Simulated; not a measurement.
**Ga_Si (−1) in a 72-atom cell of SiO2 (P3_121)**

Aim: the structure, spin and electronic states of Ga_Si in SiO2 (P3_121) with charge −1. The model is a cell of 72 host atoms with 1 Si taken out and 1 Ga put in.

Method: plane-wave PAW DFT, r2SCAN; relaxation and single points of a defect supercell at fixed charge in a uniform background.

## 1. Starting point

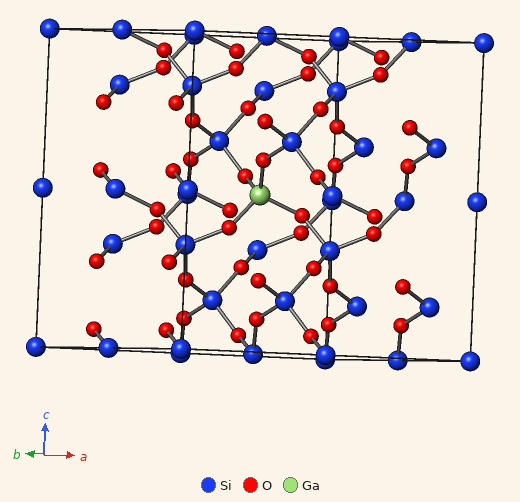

The starting structure, seen slightly off an axis (silicon blue, oxygen red, gallium green). Bonds to atoms that aren't drawn are left out. Some periodic images of atoms are drawn too.

The cell holds 72 atoms: 23 Si, 48 O and 1 Ga. Its edges and angles: a = 9.842 Å, b = 9.842 Å, c = 10.833 Å, α = 90.0°, β = 90.0°, γ = 120.0°. It derives from SiO2 (space group P3_121). Nearest the centre at fractional (0.266, 0.266, 0.500): Ga10 at 0.00 Å, O9 at 1.61 Å, O14 at 1.61 Å, O16 at 1.62 Å, O4 at 1.62 Å, Si30 at 3.06 Å, Si38 at 3.06 Å, Si12 at 3.06 Å. The cell carries charge −1.

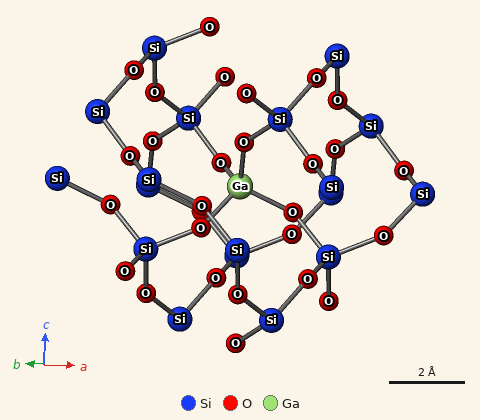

The atoms within 5 Å of the centre.

Structure file:

```xyz
72
Lattice="9.8422 0.0000 0.0000 -4.9211 8.5236 0.0000 0.0000 0.0000 10.8331" Properties=species:S:1:pos:R:3 pbc="T T T"
Si    1.3066    2.2631    0.0000
Si   -1.1539    1.9987    3.6110
Si    2.3079    0.0000    1.8055
O     0.3072    1.7610    4.2497
O     0.7818    3.6474    0.6387
O    -1.0891    3.1152    2.4442
O     1.3715    1.1466    1.1668
O     3.2424    0.6144    2.9723
O     2.7678    2.5008    4.7778
Ga    1.3066    2.2631    5.4165
Si   -1.1539    1.9987    9.0276
Si    2.3079    0.0000    7.2220
O     0.3072    1.7610    9.6663
O     0.7818    3.6474    6.0552
O    -1.0891    3.1152    7.8608
O     1.3715    1.1466    6.5833
O     3.2424    0.6144    8.3889
O     2.7678    2.5008   10.1944
Si   -1.1539    6.5249    0.0000
Si   -3.6145    6.2605    3.6110
Si   -0.1527    4.2618    1.8055
O    -2.1533    6.0228    4.2497
O    -1.6787    7.9092    0.6387
O    -3.5496    7.3770    2.4442
O    -1.0891    5.4084    1.1668
O     0.7818    4.8762    2.9723
O     0.3072    6.7626    4.7778
Si   -1.1539    6.5249    5.4165
Si   -3.6145    6.2605    9.0276
Si   -0.1527    4.2618    7.2220
O    -2.1533    6.0228    9.6663
O    -1.6787    7.9092    6.0552
O    -3.5496    7.3770    7.8608
O    -1.0891    5.4084    6.5833
O     0.7818    4.8762    8.3889
O     0.3072    6.7626   10.1944
Si    6.2277    2.2631    0.0000
Si    3.7672    1.9987    3.6110
Si    7.2290    0.0000    1.8055
O     5.2283    1.7610    4.2497
O     5.7029    3.6474    0.6387
O     3.8320    3.1152    2.4442
O     6.2926    1.1466    1.1668
O     8.1635    0.6144    2.9723
O     7.6889    2.5008    4.7778
Si    6.2277    2.2631    5.4165
Si    3.7672    1.9987    9.0276
Si    7.2290    0.0000    7.2220
O     5.2283    1.7610    9.6663
O     5.7029    3.6474    6.0552
O     3.8320    3.1152    7.8608
O     6.2926    1.1466    6.5833
O     8.1635    0.6144    8.3889
O     7.6889    2.5008   10.1944
Si    3.7672    6.5249    0.0000
Si    1.3066    6.2605    3.6110
Si    4.7684    4.2618    1.8055
O     2.7678    6.0228    4.2497
O     3.2424    7.9092    0.6387
O     1.3715    7.3770    2.4442
O     3.8320    5.4084    1.1668
O     5.7029    4.8762    2.9723
O     5.2283    6.7626    4.7778
Si    3.7672    6.5249    5.4165
Si    1.3066    6.2605    9.0276
Si    4.7684    4.2618    7.2220
O     2.7678    6.0228    9.6663
O     3.2424    7.9092    6.0552
O     1.3715    7.3770    7.8608
O     3.8320    5.4084    6.5833
O     5.7029    4.8762    8.3889
O     5.2283    6.7626   10.1944
```

Known beforehand: the electronic dielectric constant, (2.49, 2.49, 2.52), and the static one, (4.64, 4.64, 4.86), computed on the host (DFPT, PBEsol, on the r2SCAN cell), and a cell off the functional's own equilibrium shifts the ionic part.

The cell's shortest repeat is 9.8 Å.

## 2. Relaxation, r2SCAN

Each atom starts 0.05 Å or so off its site in a random direction: a symmetric start keeps its symmetry, and would miss off-centre moves and Jahn–Teller distortions. Forces are taken at one point at (¼, ¼, ¼). The cell holds 1 electron more than the neutral one, with a uniform background that keeps it neutral on the whole.

File qm1.relax/input.yaml:

```yaml
crystal:
  lattice:
    - [4.92110207, 0.0, 0.0]
    - [-2.46055103, 4.2617994, 0.0]
    - [0.0, 0.0, 5.41653476]
  atoms:
    - { symbol: Si, position: [0.53102872, 0.53102872, 0.0] }
    - { symbol: Si, position: [0.0, 0.46897128, 0.66666667] }
    - { symbol: Si, position: [0.46897128, 0.0, 0.33333333] }
    - { symbol: O, position: [0.26903805, 0.413213, 0.78458424] }
    - { symbol: O, position: [0.586787, 0.85582505, 0.11791757] }
    - { symbol: O, position: [0.14417495, 0.73096195, 0.4512509] }
    - { symbol: O, position: [0.413213, 0.26903805, 0.21541576] }
    - { symbol: O, position: [0.73096195, 0.14417495, 0.5487491] }
    - { symbol: O, position: [0.85582505, 0.586787, 0.88208243] }
  supercell: [2, 2, 2]
  defects: [{ substitution: { at: 9, symbol: Ga } }]
total_charge: -1
basis:
  ecutwfc: 500
  xc_grid: 2
hamiltonian:
  xc: r2scan
  pseudopotentials: { kind: paw, paw: { folder: soft_1 } }
kpoints:
  mp_grid: { grid: [1, 1, 1], shift: [0.25, 0.25, 0.25] }
scf:
  occupations: { method: fixed }
  max_iter: 80
output:
  forces: true
  charged_corrections: { epsilon: [2.49, 2.49, 2.52], static_epsilon: [4.64, 4.64, 4.86] }
relax:
  f_tol: 0.02
  max_steps: 80
  random_displacement: { amplitude: 0.05, seed: 5024 }
checkpoint:
  write: "../qm1.relax.run"
  compress: false
  write_wavefunctions: true
  write_every: 100000
```

Run with:

```bash
dft run input.yaml --threads 8 --pin off --max-ram 22609MiB --backend cpu --events-out ev --progress --plain --runs-dir out
```

Numbers of over 12 decimals in the logs are rounded to 6 here.

Log:

```text
[... repeated set-up lines and file paths are left out, and long positions are rounded to six places ...]
Engine: dft, aarch64-unknown-linux-gnu
Pseudopotentials: kind: paw
Pseudopotential: Si, paw, valence charge 4, recommended cutoff 500 eV (meta_gga), soft_1/Si.paw
Pseudopotential: O, paw, valence charge 6, recommended cutoff 500 eV (meta_gga), soft_1/O.paw
Pseudopotential: Ga, paw, valence charge 13, recommended cutoff 500 eV (meta_gga), soft_1/Ga.paw
Functional definition: r2SCAN
  parameter k0 = 0.174
  parameter k1 = 0.065
  parameter a1 = 4.9479
  exchange = r2scan_x(k0 = k0, k1 = k1, a1 = a1)
  correlation = r2scan_c
Crystal: 72 atoms, lattice volume = 908.797 Å³
Basis set: ecut = 500 eV, 23025 PW (Γ), exchange–correlation on 144×144×160 points (8 copies of the dense FFT grid, shifted against one another)
Bands: 269, of which v1, the nominal top of the filled ones, is band 197 counted from 1 (196 counted from 0)
Symmetry: 1 space group operations
k-points: 1
Non-local potential: Si, projectors of the file, l = 0: 2, l = 1: 2, l = 2: 1
Non-local potential: O, projectors of the file, l = 0: 2, l = 1: 2, l = 2: 1
Non-local potential: Ga, projectors of the file, l = 0: 2, l = 1: 2, l = 2: 3, l = 3: 1
PAW form: soft (Blöchl's): semilocal exchange-correlation on the pseudo side does not see the compensation charge
PAW frozen core: Si, regenerated for the run's functional (the file was generated under x = pbe(κ = 0.804, μ = 0.219515), c = pbe(β = 0.066725))
PAW frozen core: O, regenerated for the run's functional (the file was generated under x = pbe(κ = 0.804, μ = 0.219515), c = pbe(β = 0.066725))
PAW frozen core: Ga, regenerated for the run's functional (the file was generated under x = pbe(κ = 0.804, μ = 0.219515), c = pbe(β = 0.066725))
PAW one-centre angular grid: Si, 302 points (default); XC on 160 Gauss nodes
PAW one-centre angular grid: O, 302 points (default); XC on 160 Gauss nodes
PAW one-centre angular grid: Ga, 590 points (default); XC on 160 Gauss nodes
Initial density: superposition of atomic densities (chi_scale 0.1, normalization cell, long waves kept (reshape's long-wave potential 0.37 eV rms))
Initial wavefunctions: pseudopotential atomic-orbital guess
Functional: x = r2scan, c = r2scan; τ floored in thin density (d = 2e-4 eV/Å³)
SCF iter   1: F=—  HF=-45889.985598 eV  |F-HF|=—  |Δ(HF+E_count)|=         —  Δρ=1.28e-1  dr2=1.42e2  dr2_τ=1.60e1  ethr=3.10e-3  ⟨swp⟩=5.0  Hψ=935  notcnv=0  defer=70
preconditioner: auto → Resta (q_TF=auto, 2.374 Å⁻¹)  ε∞=2.6  [insulator: Δε(μ)=8.044 eV  Ē_g=19.526 eV  n_scr=212 (ndim 8)  ℏωp=24.4 eV  f_vac=0.005  ε∞_Penn≈2.6]
SCF iter   2: F=—  HF=-45856.875766 eV  |F-HF|=—  |Δ(HF+E_count)|=    3.31e1  Δρ=4.44e-2  dr2=1.06e1  dr2_τ=2.68e0  ethr=3.10e-3  ⟨swp⟩=3.0  Hψ=626  notcnv=0  defer=68
SCF iter   3: F=—  HF=-45858.993369 eV  |F-HF|=—  |Δ(HF+E_count)|=    2.12e0  Δρ=2.12e-2  dr2=2.59e0  dr2_τ=1.64e-1  ethr=2.69e-3  ⟨swp⟩=3.0  Hψ=283  notcnv=0  defer=69
SCF iter   4: F=—  HF=-45859.245237 eV  |F-HF|=—  |Δ(HF+E_count)|=   2.52e-1  Δρ=2.84e-3  dr2=4.61e-2  dr2_τ=5.80e-3  ethr=6.58e-4  ⟨swp⟩=3.0  Hψ=432  notcnv=0  defer=70
SCF iter   5: F=—  HF=-45859.264995 eV  |F-HF|=—  |Δ(HF+E_count)|=   1.98e-2  Δρ=1.71e-3  dr2=1.84e-2  dr2_τ=2.30e-3  ethr=1.17e-5  ⟨swp⟩=3.0  Hψ=474  notcnv=0  defer=70
SCF iter   6: F=—  HF=-45859.261114 eV  |F-HF|=—  |Δ(HF+E_count)|=   3.88e-3  Δρ=2.44e-4  dr2=4.69e-4  dr2_τ=5.53e-5  ethr=4.67e-6  ⟨swp⟩=2.0  Hψ=372  notcnv=0  defer=70
SCF iter   7: F=—  HF=-45859.262099 eV  |F-HF|=—  |Δ(HF+E_count)|=   9.85e-4  Δρ=1.14e-4  dr2=7.48e-5  dr2_τ=4.20e-6  ethr=1.19e-7  ⟨swp⟩=2.0  Hψ=385  notcnv=0  defer=70
SCF iter   8: F=—  HF=-45859.262130 eV  |F-HF|=—  |Δ(HF+E_count)|=   3.06e-5  Δρ=3.82e-5  dr2=1.08e-5  dr2_τ=1.06e-6  ethr=1.90e-8  ⟨swp⟩=2.0  Hψ=356  notcnv=0  defer=70
SCF iter   9: F=-45859.262132 eV  HF=-45859.262132 eV  |F-HF|=4.18e-8  |Δ(HF+E_count)|=   2.48e-6  Δρ=1.30e-5  dr2=1.33e-6  dr2_τ=8.82e-8  ethr=2.54e-9  ⟨swp⟩=4.0  Hψ=816  notcnv=0
SCF 1 converged in 9 iterations: F = -45859.262132 eV  dr2 = 1.33e-6
  greatest PAW one-centre occupation: 0.996 electrons in one spin orbital (limit 2), on the Ga atom at site 9 (counted from 0), in its partial waves of l = 2
relax step   1: F+E_penalty+E_count = -45859.26213219 eV  Δ(F+E_penalty+E_count) = +0.000e0 eV  max|allowed force component| = 1.136e1 eV/Å  Δτ_max = 0.0000 Å  (9 SCF iters, dr2 threshold 1.00e-5 eV, accepted)
[... the SCF cycles and remarks between the steps are left out from here to the last step ...]
relax step   2: F+E_penalty+E_count = -45862.90796565 eV  Δ(F+E_penalty+E_count) = -3.646e0 eV  max|allowed force component| = 4.652e0 eV/Å  Δτ_max = 0.1159 Å  (6 SCF iters, dr2 threshold 1.00e-4 eV, accepted)
relax step   3: F+E_penalty+E_count = -45864.81658483 eV  Δ(F+E_penalty+E_count) = -1.909e0 eV  max|allowed force component| = 9.773e-1 eV/Å  Δτ_max = 0.2000 Å  (6 SCF iters, dr2 threshold 1.00e-4 eV, accepted)
relax step   4: F+E_penalty+E_count = -45864.96621838 eV  Δ(F+E_penalty+E_count) = -1.496e-1 eV  max|allowed force component| = 1.580e-1 eV/Å  Δτ_max = 0.1108 Å  (6 SCF iters, dr2 threshold 5.97e-5 eV, accepted)
relax step   5: F+E_penalty+E_count = -45864.97321146 eV  Δ(F+E_penalty+E_count) = -6.993e-3 eV  max|allowed force component| = 5.039e-2 eV/Å  Δτ_max = 0.0284 Å  (7 SCF iters, dr2 threshold 1.56e-6 eV, accepted)
SCF iter   1: F=—  HF=-45864.972139 eV  |F-HF|=—  |Δ(HF+E_count)|=         —  Δρ=5.64e-4  dr2=1.89e-3  dr2_τ=2.51e-2  ethr=5.09e-6  ⟨swp⟩=5.0  Hψ=607  notcnv=0  defer=70
SCF iter   2: F=—  HF=-45864.973223 eV  |F-HF|=—  |Δ(HF+E_count)|=   1.08e-3  Δρ=3.37e-4  dr2=7.42e-4  dr2_τ=3.21e-5  ethr=4.81e-7  ⟨swp⟩=2.0  Hψ=457  notcnv=0  defer=70
SCF iter   3: F=—  HF=-45864.973115 eV  |F-HF|=—  |Δ(HF+E_count)|=   1.08e-4  Δρ=1.31e-4  dr2=9.89e-5  dr2_τ=1.78e-5  ethr=1.88e-7  ⟨swp⟩=2.0  Hψ=383  notcnv=0  defer=69
SCF iter   4: F=—  HF=-45864.973849 eV  |F-HF|=—  |Δ(HF+E_count)|=   7.34e-4  Δρ=5.17e-5  dr2=1.26e-5  dr2_τ=1.34e-6  ethr=2.51e-8  ⟨swp⟩=2.0  Hψ=329  notcnv=0  defer=68
SCF iter   5: F=—  HF=-45864.973852 eV  |F-HF|=—  |Δ(HF+E_count)|=   3.01e-6  Δρ=1.47e-5  dr2=1.80e-6  dr2_τ=2.67e-7  ethr=3.19e-9  ⟨swp⟩=2.0  Hψ=366  notcnv=0  defer=68
SCF iter   6: F=—  HF=-45864.973852 eV  |F-HF|=—  |Δ(HF+E_count)|=   2.44e-7  Δρ=5.35e-6  dr2=1.98e-7  dr2_τ=1.50e-8  ethr=4.58e-10  ⟨swp⟩=2.0  Hψ=372  notcnv=0  defer=68
SCF iter   7: F=-45864.973852 eV  HF=-45864.973852 eV  |F-HF|=1.67e-8  |Δ(HF+E_count)|=   3.67e-8  Δρ=2.02e-6  dr2=2.82e-8  dr2_τ=2.91e-9  ethr=2.54e-11  ⟨swp⟩=5.0  Hψ=821  notcnv=0
SCF 6 converged in 7 iterations: F = -45864.973852 eV  dr2 = 2.82e-8
relax step   6: F+E_penalty+E_count = -45864.97385159 eV  Δ(F+E_penalty+E_count) = -6.401e-4 eV  max|allowed force component| = 7.272e-3 eV/Å  Δτ_max = 0.0088 Å  (7 SCF iters, accepted)
NSCF: frozen V_eff on 1 k-points
the band table was solved once a step of the walk had ended and its energy, with any forces and stress, was formed, with the checks that follow a solve (1411 applications of the Hamiltonian). They found nothing against the state; [...]
iter 1 solved again at ethr=7.20e-12 eV; its pass at ethr=3.10e-3 eV (dr2=2.83e-8 eV) is discarded
SCF iter   1: F=—  HF=-45864.973852 eV  |F-HF|=—  |Δ(HF+E_count)|=         —  Δρ=2.02e-6  dr2=2.81e-8  dr2_τ=2.91e-9  ethr=7.20e-12  ⟨swp⟩=1.0  Hψ=749  notcnv=0
SCF iter   2: F=-45864.973852 eV  HF=-45864.973852 eV  |F-HF|=2.18e-11  |Δ(HF+E_count)|=   5.20e-9  Δρ=6.02e-7  dr2=3.36e-9  dr2_τ=5.06e-10  ethr=7.14e-12  ⟨swp⟩=4.0  Hψ=749  notcnv=0
SCF 7 converged in 2 iterations: F = -45864.973852 eV  dr2 = 3.36e-9
NSCF: frozen V_eff on 1 k-points
the band table was solved once a step of the walk had ended and its energy, with any forces and stress, was formed, with the checks that follow a solve (944 applications of the Hamiltonian). They found nothing against the state; [...]
SCF converged after 2 iterations
Free energy (F): -45864.973852 eV
Harris-Foulkes:  -45864.973852 eV  (|F-HF|=2.18e-11)
Internal energy: -45864.973852 eV  (E = F + TS)
E sigma→0 (E₀):  -45864.973852 eV
Fermi energy:    2.583969 eV
--- Per-component energies (eV) ---
  E_band       = -1984.147272
  E_kinetic    = 9475.872267
  E_local      = -25383.492271  (includes V_loc(G=0)·N_el)
  E_nonlocal   = 2889.637083
  E_hartree    = 9795.168164
  E_xc         = -4732.885384
  E_vxc        = -6238.377560  (∫ρ·V_xc dr)
  E_paw        = -21902.744389  (= ΣΔE_a)
  E_vpaw       = -2708.204872  (= ΣTr[D̂ρ^β])
  E_aug_tail   = 0.013652  (compensation charges beyond the density's cutoff)
  E_vtau       = 390.068064  (kinetic-family band-sum trace: ∫τ·v_τ [+ j·A + Jᵃ·Aᵃ] dr)
  E_ewald      = -16002.598772
  E_core_change = -3.944201  (= ΣΔE_core)
  E_smearing   = -0.000000  (= −TS)
  E_closure    = -0.000000  (closes the sum)
  E_deformation_potential = -11.906060  (in the stress; not in F)
  Σ components = -45864.973852   (vs F -45864.973852, Δ=0.00e0)
--- Forces (eV/Å), atoms counted from 1 ---
  atom   1  Si    -0.00220089     0.00036756    -0.00509226
  atom   2  Si    -0.00294167     0.00111898     0.00286129
  [... 1 atom left out ...]
  atom   4  O      0.00722460     0.00166922    -0.00032146
  [... 4 atoms left out ...]
  atom   9  O      0.00513857    -0.00032303    -0.00397984
  atom  10  Ga    -0.00167989    -0.00271910     0.00149894
  [... 1 atom left out ...]
  atom  12  Si    -0.00028542    -0.00145581    -0.00064060
  [... 1 atom left out ...]
  atom  14  O     -0.00197730     0.00174331     0.00191622
  [... 1 atom left out ...]
  atom  16  O     -0.00169116     0.00229761    -0.00072474
  [... 13 atoms left out ...]
  atom  30  Si     0.00189707    -0.00244291    -0.00260885
  [... 1 atom left out ...]
  atom  32  O      0.00231182    -0.00302974     0.00120700
  [... 5 atoms left out ...]
  atom  38  Si    -0.00167182     0.00037101     0.00582623
  [... 34 atoms left out ...]
  max |Σ_I F_I| component: 1.23e-3 eV/Å
--- Charged-cell corrections in eV (Makov–Payne, q = -1.000 e, ε = [4.640, 4.640, 4.860]) ---
  F (periodic)     = -45864.973852  (uncorrected; the corrections below are reported, never added to it)
  E_corr1          = +0.447975  (monopole, q²α_M/2ε̄L, of the cell on which ε is isotropic)
  F Makov-Payne    = -45864.525877  (F + E_corr1; no measured alignment; for a localised charge, not one spread in a band: unchecked)
  no potential alignment in this run, which stands beside a crystal: run the host's input off dft write-host-input, and read the two finished runs by dft place-levels (neither reads a slab, a wire or a sheet, whose cell leaves a vacuum)
--- Band table (eV) ---
  k-point 0: bands = ["-18.2127", "-18.0550", "-18.0315", "-17.9860", [... 261 left out ...] "14.9417", "15.0242", "15.0319", "15.1094"]
--- Relaxed structure (6 steps of the walk, 6 accepted, 0 SCFs on fresh bases) ---
  F+E_penalty+E_count = -45864.97385159 eV   max|allowed force component| = 7.272e-3 eV/Å
  atoms:
    - { symbol: Si, position: [0.268963, 0.268899, -0.000562] }
    - { symbol: Si, position: [0.004548, 0.230244, 0.329057] }
    [... 1 atom left out ...]
    - { symbol: O, position: [0.139963, 0.198862, 0.371517] }
    [... 4 atoms left out ...]
    - { symbol: O, position: [0.461982, 0.302689, 0.447409] }
    - { symbol: Ga, position: [0.276443, 0.276474, 0.499473] }
    [... 1 atom left out ...]
    - { symbol: Si, position: [0.230406, 0.004662, 0.669906] }
    [... 1 atom left out ...]
    - { symbol: O, position: [0.302717, 0.462085, 0.551433] }
    [... 1 atom left out ...]
    - { symbol: O, position: [0.199185, 0.140246, 0.627609] }
    [... 13 atoms left out ...]
    - { symbol: Si, position: [0.235243, 0.511361, 0.664515] }
    [... 1 atom left out ...]
    - { symbol: O, position: [0.290156, 0.938553, 0.556423] }
    [... 5 atoms left out ...]
    - { symbol: Si, position: [0.511227, 0.235132, 0.334363] }
    [... 34 atoms left out ...]
```

Wall time 2.5 min (8 threads of Arm Neoverse V2, shared host); peak memory 2.2 GiB; 10 min of CPU time.

Relaxation path:

```csv
step,energy less that of the first step (eV),largest force component (eV/Å)
1,0.0000,11.3582
2,-3.6458,4.6523
3,-5.5545,0.9773
4,-5.7041,0.1580
5,-5.7111,0.0504
6,-5.7117,0.0073
```

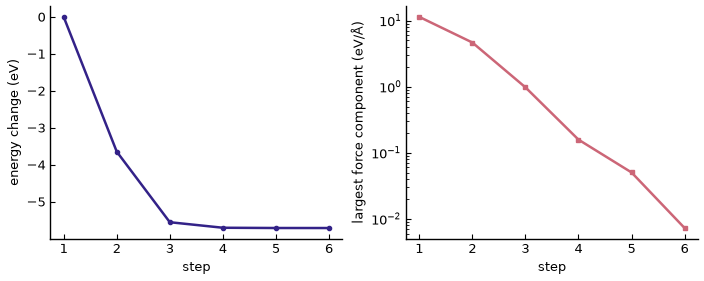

Energy and largest force along the relaxation.

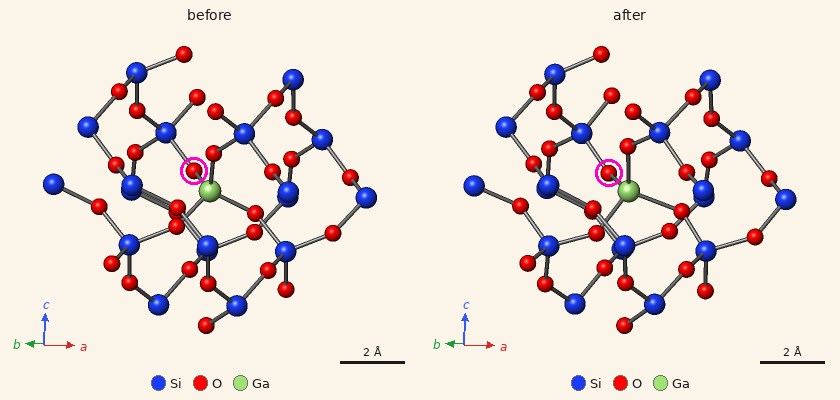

Before and after: the atoms that start within 5 Å of the centre. O14, which moves most, is ringed if it is among them.

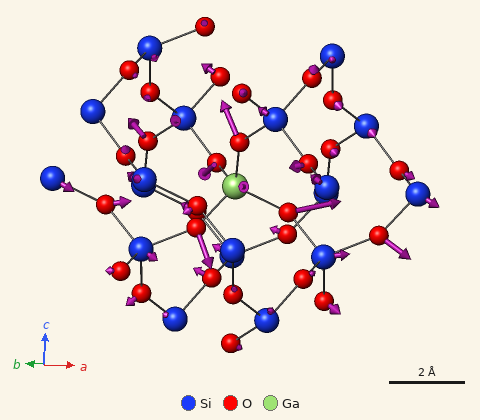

Displacements in the relaxation from the typed sites near the centre, exaggerated, the mean shift taken out; the longest in the cell stands for 0.31 Å.

The atoms that moved most (Å, from the sites as typed, ahead of the random displacement, the mean shift of all atoms taken out):

```csv
atom,dx,dy,dz,length
O14,-0.079,0.286,-0.076,0.306
O9,0.287,0.074,0.075,0.305
O16,-0.104,0.044,0.222,0.249
O4,0.089,-0.071,-0.219,0.247
O34,-0.106,0.135,0.117,0.208
O40,0.170,-0.025,-0.117,0.207
O32,-0.087,0.086,-0.022,0.124
O45,0.117,-0.033,0.021,0.123
```

The largest force component ends at 0.0073 eV/Å, within the tolerance of 0.02 eV/Å. The energy fell by 5.71 eV, counted from the randomly displaced start.

Neighbours of Ga10 at the end:

```csv
atom,distance (Å)
O9,1.802
O14,1.802
O4,1.812
O16,1.812
Si2,3.092
Si12,3.092
Si30,3.105
Si38,3.106
```

(Part 1 of 2 ends here.)

[Logs are printed without paths, hosts, clocks, repeated set-up lines and the standing remarks that a program may print on its own settings, such as how far it seeks lower states.]

[Hosts, paths, dates, database ids (printed as entryN), source tags and the programs' standing remarks are cut or masked in the printed files.]

[A defect's name tells the site on which it was built; relaxed atoms can leave that site.]

[For some hosts the program warned that the k-mesh of the response run may be too coarse for force constants and the static dielectric constant; such warnings are not shown here.]
